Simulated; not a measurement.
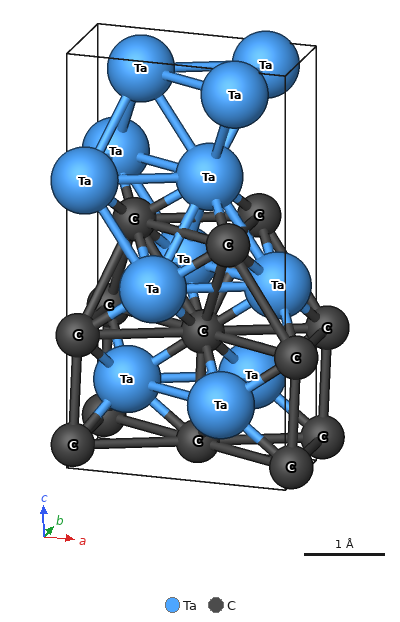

Figure 1. The structure as given in the input (ball-and-stick view of the cell 2 times as large as that of the calculation, set on its symmetry axes, seen slightly off an axis). An atom can appear more than once, as a periodic image.

# Single-point calculation, with input and output: Ta4C3

The run: single-point calculation of Ta4C3 (7 atoms in the cell). Method and program: DFT, PBEsol, plane waves, PAW, no spin polarisation.

The structure derives from a Materials Project entry. Some settings of this run were made unusual or wrong on purpose.

The input:
```yaml
crystal:
  lattice:
    - [-1.64218094, 0.0, 0.0]
    - [-0.82109047, -1.42217041, 0.0]
    - [-0.20535473, -0.11856161, 5.37882543]
  atoms:
    - { symbol: Ta, position: [0.2944631362, 0.2944631362, 0.1893666186] }
    - { symbol: Ta, position: [0.2316656787, 0.2316656787, 0.9426348013] }
    - { symbol: Ta, position: [-0.0812819609, -0.0812819609, 0.6981042887] }
    - { symbol: Ta, position: [0.6058647258, 0.6058647258, 0.4524423133] }
    - { symbol: C, position: [0.2621448893, 0.2621448893, 0.5770305159] }
    - { symbol: C, position: [0.9721396545, 0.9721396545, 0.0573012258] }
    - { symbol: C, position: [-0.0499999512, -0.0499999512, 0.3228702664] }
basis:
  ecutwfc: 420
kpoints:
  mp_grid: { grid: [14, 14, 4] }
hamiltonian:
  xc: pbesol
scf:
  occupations: { method: gaussian, width: 0.15 }
  max_iter: 50
output:
  forces: true
  eigenvalues: true
  stress: true
```

Machine: 2 threads of INTEL XEON PLATINUM @ 2.30GHz (Emerald Rapids), 24 GiB of memory available, shared host.

Command:
```bash
dft run input.yaml --threads 2 --pin off --max-ram 5120MiB --backend cpu --events-out ev --progress --plain --runs-dir out
```

The program's output:
```
Engine: dft, x86_64-unknown-linux-gnu
Pseudopotentials: kind: paw
Pseudopotential: Ta, paw, valence charge 13, recommended cutoff 420 eV (normal), Ta.paw
Pseudopotential: C, paw, valence charge 4, recommended cutoff 420 eV (normal), C.paw
Functional definition: PBEsol
  exchange = pbesol_x
  correlation = pbesol_c
Crystal: 7 atoms, lattice volume = 12.562 Å³
Basis set: ecut = 420 eV, 251 PW (Γ), exchange–correlation on 24×24×72 points (8 copies of the dense FFT grid, shifted against one another)
Bands: 39, of which v1, the nominal top of the filled ones, is band 32 counted from 1 (31 counted from 0)
Symmetry: 2 space group operations
Space group: Cm (ITA 8), of the structure as read, at distance tolerance 2.3e-5 Å
k-points: 219 of 784 (time reversal used)
Non-local potential: Ta, projectors of the file, l = 0: 3, l = 1: 2, l = 2: 2, l = 3: 1
Non-local potential: C, projectors of the file, l = 0: 2, l = 1: 2, l = 2: 1
PAW form: soft (Blöchl's): semilocal exchange-correlation on the pseudo side does not see the compensation charge
PAW frozen core: Ta, regenerated for the run's functional, and the local potential with it (the file was generated under x = pbe(κ = 0.804, μ = 0.2195149727645171), c = pbe(β = 0.06672455060314922))
PAW frozen core: C, regenerated for the run's functional, and the local potential with it (the file was generated under x = pbe(κ = 0.804, μ = 0.2195149727645171), c = pbe(β = 0.06672455060314922))
PAW one-centre angular grid: Ta, 590 points (default); XC on 64 Gauss nodes
PAW one-centre angular grid: C, 110 points (default); XC on 64 Gauss nodes
Initial density: superposition of atomic densities (neutral atoms: chi_scale 0, normalization atom), corrected by the library's trained network
Initial wavefunctions: pseudopotential atomic-orbital guess
Functional: x = pbesol(κ = 0.804, μ = 0.12345679012345678), c = pbesol(β = 0.046)
SCF iter   1: F=—  HF=-62518.304780 eV  |F-HF|=—  |Δ(HF+E_count)|=         —  Δρ=1.30e1  dr2=6.24e4  ethr=1.77e-3  ⟨swp⟩=93.0  Hψ=485446  notcnv=278  defer=3896
preconditioner: auto → LDOS  [metal: Δε(μ)=0.012 eV  Ē_g=52.291 eV  σ=0.150 eV  W_gap=0.04  n_scr=6 (ndim 8)  ℏωp=53.5 eV  f_vac=0.345  D(μ)=0.70/eV (n_scr^D=4)  β→1.0]
SCF iter   2: F=—  HF=-91562.207574 eV  |F-HF|=—  |Δ(HF+E_count)|=    2.90e4  Δρ=1.36e1  dr2=9.92e4  ethr=1.77e-3  ⟨swp⟩=45.9  Hψ=381655  notcnv=462  defer=1511
SCF iter   3: F=—  HF=-50059.508268 eV  |F-HF|=—  |Δ(HF+E_count)|=    4.15e4  Δρ=7.46e0  dr2=3.44e4  ethr=1.77e-3  ⟨swp⟩=46.0  Hψ=362114  notcnv=2574  defer=1504
SCF iter   4: F=—  HF=-41155.280966 eV  |F-HF|=—  |Δ(HF+E_count)|=    8.90e3  Δρ=5.34e0  dr2=8.83e3  ethr=1.77e-3  ⟨swp⟩=36.4  Hψ=246312  notcnv=2  defer=1517
SCF iter   5: F=—  HF=-41296.281277 eV  |F-HF|=—  |Δ(HF+E_count)|=    1.41e2  Δρ=5.20e0  dr2=1.78e4  ethr=1.77e-3  ⟨swp⟩=38.4  Hψ=226840  notcnv=15  defer=1503
SCF iter   6: F=—  HF=-39362.436824 eV  |F-HF|=—  |Δ(HF+E_count)|=    1.93e3  Δρ=3.13e0  dr2=1.39e3  ethr=1.77e-3  ⟨swp⟩=22.9  Hψ=150193  notcnv=0  defer=781
SCF iter   7: F=—  HF=-39306.784946 eV  |F-HF|=—  |Δ(HF+E_count)|=    5.57e1  Δρ=2.79e0  dr2=1.30e3  ethr=1.77e-3  ⟨swp⟩=13.1  Hψ=54601  notcnv=0  defer=825
SCF iter   8: F=—  HF=-38931.210334 eV  |F-HF|=—  |Δ(HF+E_count)|=    3.76e2  Δρ=9.26e-1  dr2=3.48e2  ethr=1.77e-3  ⟨swp⟩=8.6  Hψ=129042  notcnv=0  defer=835
automatic band count: the SCF goes on with 46 bands, as 39 were too few: the levels above may hold too much charge
SCF iter   9: F=—  HF=-38886.814898 eV  |F-HF|=—  |Δ(HF+E_count)|=    4.44e1  Δρ=3.03e-1  dr2=2.20e1  ethr=1.77e-3  ⟨swp⟩=5.9  Hψ=30661  notcnv=0  defer=1441
SCF iter  10: F=—  HF=-38888.267278 eV  |F-HF|=—  |Δ(HF+E_count)|=    1.45e0  Δρ=2.70e-1  dr2=5.52e1  ethr=1.77e-3  ⟨swp⟩=5.8  Hψ=28118  notcnv=0  defer=1530  recentre
SCF iter  11: F=—  HF=-38883.537719 eV  |F-HF|=—  |Δ(HF+E_count)|=    4.73e0  Δρ=1.42e-1  dr2=5.92e0  ethr=1.77e-3  ⟨swp⟩=5.3  Hψ=24762  notcnv=0  defer=1454
SCF iter  12: F=—  HF=-38882.596116 eV  |F-HF|=—  |Δ(HF+E_count)|=   9.42e-1  Δρ=4.37e-2  dr2=6.03e-1  ethr=1.77e-3  ⟨swp⟩=4.0  Hψ=19059  notcnv=0  defer=1440
SCF iter  13: F=—  HF=-38882.507044 eV  |F-HF|=—  |Δ(HF+E_count)|=   8.91e-2  Δρ=7.27e-3  dr2=1.47e-2  ethr=9.42e-4  ⟨swp⟩=2.9  Hψ=12300  notcnv=0  defer=1435
SCF iter  14: F=—  HF=-38882.505361 eV  |F-HF|=—  |Δ(HF+E_count)|=   1.68e-3  Δρ=9.67e-4  dr2=2.03e-4  ethr=2.29e-5  ⟨swp⟩=3.1  Hψ=15605  notcnv=0  defer=1433
SCF iter  15: F=—  HF=-38882.505361 eV  |F-HF|=—  |Δ(HF+E_count)|=   6.90e-7  Δρ=2.35e-4  dr2=6.78e-6  ethr=3.18e-7  ⟨swp⟩=3.4  Hψ=16590  notcnv=1  defer=1433
SCF iter  16: F=—  HF=-38882.505391 eV  |F-HF|=—  |Δ(HF+E_count)|=   2.96e-5  Δρ=4.65e-5  dr2=3.01e-7  ethr=1.06e-8  ⟨swp⟩=3.3  Hψ=17510  notcnv=0  defer=1433
SCF iter  17: F=-38882.505392 eV  HF=-38882.505392 eV  |F-HF|=4.69e-9  |Δ(HF+E_count)|=   8.87e-7  Δρ=6.63e-6  dr2=5.43e-9  ethr=1.56e-10  ⟨swp⟩=19.3  Hψ=72411  notcnv=0
SCF 1 converged in 17 iterations: F = -38882.505392 eV  dr2 = 5.43e-9
  greatest PAW one-centre occupation: 1.045 electrons in one spin orbital (limit 2), on the Ta atom at site 3 (counted from 0), in its partial waves of l = 1
```

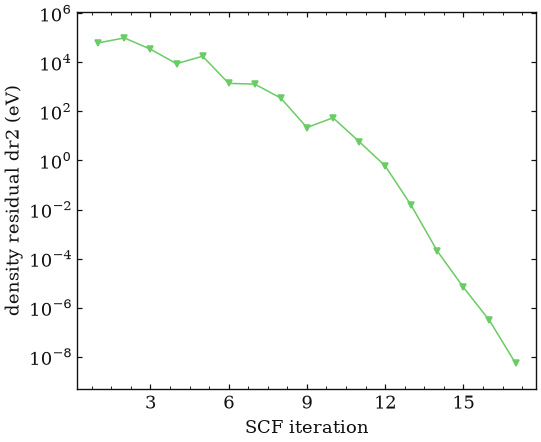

Figure 2. Convergence of the self-consistent field: density residual dr2 against the SCF iteration. The residual falls unevenly and jumps up by a factor of two or more 2 times on the way down.

```
SCF converged after 17 iterations
Free energy (F): -38882.505392 eV
Harris-Foulkes:  -38882.505392 eV  (|F-HF|=4.69e-9)
Internal energy: -38882.495781 eV  (E = F + TS)
E sigma→0 (E₀):  -38882.500586 eV
Entropy (-TS):   -0.009610 eV (-1.373 meV/atom)
Fermi energy:    130.443436 eV
--- Per-component energies (eV) ---
  E_band       = 5307.749898
  E_kinetic    = 3559.182406
  E_local      = 2970.975520  (includes V_loc(G=0)·N_el)
  E_nonlocal   = 631.872579
  E_hartree    = 108.511347
  E_xc         = -1310.430003
  E_vxc        = -1349.166904  (∫ρ·V_xc dr)
  E_paw        = -33694.135565  (= ΣΔE_a)
  E_vpaw       = -722.137183  (= ΣTr[D̂ρ^β])
  E_aug_tail   = 0.000773  (compensation charges beyond the density's cutoff)
  E_ewald      = -11149.390726
  E_core_change = 0.917887  (= ΣΔE_core)
  E_smearing   = -0.009610  (= −TS)
  E_closure    = -0.000000  (closes the sum)
  Σ components = -38882.505392   (vs F -38882.505392, Δ=0.00e0)
--- Forces (eV/Å), atoms counted from 1 ---
  atom   1  Ta   -34.72700763   -20.04964723   180.52909149
  atom   2  Ta   -94.17642046   -54.37278165  -384.17132859
  atom   3  Ta     0.94517156     0.54569503   185.41723944
  atom   4  Ta    -0.15625412    -0.09021335   -68.56197141
  atom   5  C     -0.03222795    -0.01860681    -1.49828383
  atom   6  C    126.94027943    73.28900449    94.67911671
  atom   7  C      1.20646208     0.69655121    -6.39384225
  max |Σ_I F_I| component: 2.16e-5 eV/Å
--- Stress (GPa, compression-positive) ---
    25048.949384     770.366055     459.611752
      770.366055   24159.407285     265.356968
      459.611751     265.356968   27579.760808
  P = ⅓ Tr σ = 25596.0392 GPa (255960.392 kbar)
--- Band table (eV; the first three rows and the last of 219) ---
  k-point 0: bands = ["12.7756", "15.8534", "21.0842", "31.1388", "42.1726", "63.6041", "65.0946", "78.7726", "82.1377", "83.0783", "83.1004", "85.0970", "85.8279", "89.2647", "90.0734", "91.7279", "93.2368", "94.6380", "96.7439", "98.5029", "100.8186", "102.2955", "105.3372", "106.1465", "107.4038", "107.4221", "108.8956", "111.3507", "114.1787", "117.2194", "117.4908", "118.7396", "122.4007", "124.1772", "125.6992", "128.5812", "131.8007", "132.3961", "133.6207", "134.2566", "135.2050", "139.7365", "140.4676", "143.5367", "144.9074", "146.4050"]
  k-point 1: bands = ["12.9640", "15.2087", "22.4750", "29.1009", "44.8968", "57.2689", "71.4186", "78.7654", "82.2479", "83.0345", "83.0905", "84.8339", "85.4994", "87.6585", "90.1589", "90.1744", "93.7729", "94.2288", "96.8141", "99.7478", "101.7894", "102.7881", "104.2031", "104.3163", "107.5627", "108.0389", "109.4850", "111.1704", "115.0975", "118.3039", "119.2984", "120.4965", "123.0298", "124.1896", "125.1258", "126.9742", "127.0616", "130.1340", "133.9681", "134.3068", "136.5464", "138.7568", "141.5799", "142.7997", "143.4965", "147.0793"]
  k-point 2: bands = ["13.2556", "14.5644", "25.2285", "25.8657", "49.7811", "51.3946", "76.1691", "78.5533", "82.3832", "82.9832", "83.0563", "83.3287", "84.9255", "85.2020", "90.1655", "90.8601", "93.7223", "94.9694", "96.1178", "99.7122", "101.8790", "103.8905", "104.1493", "104.9569", "105.9630", "107.2602", "108.4962", "113.5053", "119.2993", "119.6445", "119.9202", "120.1313", "120.8089", "124.3277", "125.2164", "125.7735", "127.6472", "128.9691", "130.4885", "132.6231", "136.2971", "137.7706", "140.7621", "143.7168", "147.8979", "148.7915"]
  k-point 218: bands = ["26.9270", "30.0915", "34.7366", "38.8813", "44.8888", "45.7039", "47.8650", "48.5950", "62.6382", "67.2877", "67.5886", "69.5813", "69.8718", "75.0064", "77.3638", "83.0863", "83.3490", "85.2960", "90.4337", "94.3753", "96.9190", "100.0226", "101.2840", "103.2696", "103.4384", "109.4638", "122.1670", "128.7458", "130.7423", "133.5037", "134.4303", "138.7589", "140.4274", "141.3680", "142.7256", "143.8911", "144.8756", "145.0400", "146.9464", "148.6414", "149.6053", "149.9976", "157.2510", "158.2596", "159.7351", "164.7084"]
```

Outcome:

- outcome: converged
- space group (tolerance 0.01 Å): Cm (8)
- electrons treated: 64
- free energy: −38882.5054 eV
- Fermi energy: 130.443 eV
- gap on the k-point mesh: none (metallic)
- pressure: 25596.04 GPa
- largest force (length of the vector): 399.266 eV/Å
- wall time: 44 s (CPU time 87 s)
- peak memory: 0.44 GiB

This input holds a deliberate fault: a lattice far too small (`crystal.lattice`). The atoms are squeezed together and the pressure is enormous. The run converged all the same; its numbers are those of the faulty input and shouldn't be used.
